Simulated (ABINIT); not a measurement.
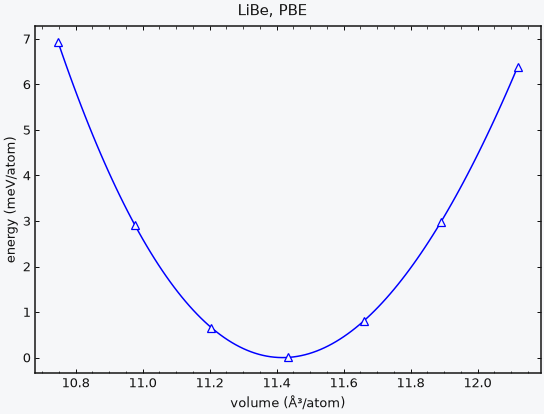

The plot gives the computed energy against volume for LiBe, space group P2_1/m (No. 11).

The given structure:
```yaml
crystal:
  lattice:
    - [2.29599, 0.00000, 0.00000]
    - [0.00000, 3.61277, 0.00000]
    - [-0.40174, 0.00000, 5.51353]
  atoms:
    - { symbol: Be, position: [0.24358, 0.75000, 0.42383] }
    - { symbol: Be, position: [0.75642, 0.25000, 0.57617] }
    - { symbol: Li, position: [0.26315, 0.75000, 0.84514] }
    - { symbol: Li, position: [0.73685, 0.25000, 0.15486] }
```

Method: plane-wave DFT, no spin polarisation; energies at scaled volumes of the given cell, shape and fractions fixed, counted from the fit's minimum, third-order Birch-Murnaghan fit (ABINIT 10.8.3). Level: PBE.

- k mesh: 11×7×5
- occupations: Fermi–Dirac
- smearing width: 0.05 eV
- potentials: JTH PAW PBE v2.0
- wave cutoff: 517 eV
- program settings: ecut fine grid 1034.03 eV

**Give the fitted equation-of-state parameters.**

A third-order Birch–Murnaghan fit gives V0 = 11.42 Å³/atom, B0 = 51.7 GPa and B′ = 3.3.

Keep in mind: pressures at fixed basis lie under the slope of the energies; shape and atomic fractions are frozen while scaling, which makes layered, chain and framework solids too stiff.

Time and hardware: the PBE equation of state behind this (4 atoms in its input) needed 2.7 min on one thread of Arm Neoverse V2. The command was `abinit run.abi > log 2>&1`. The host was shared with other jobs.
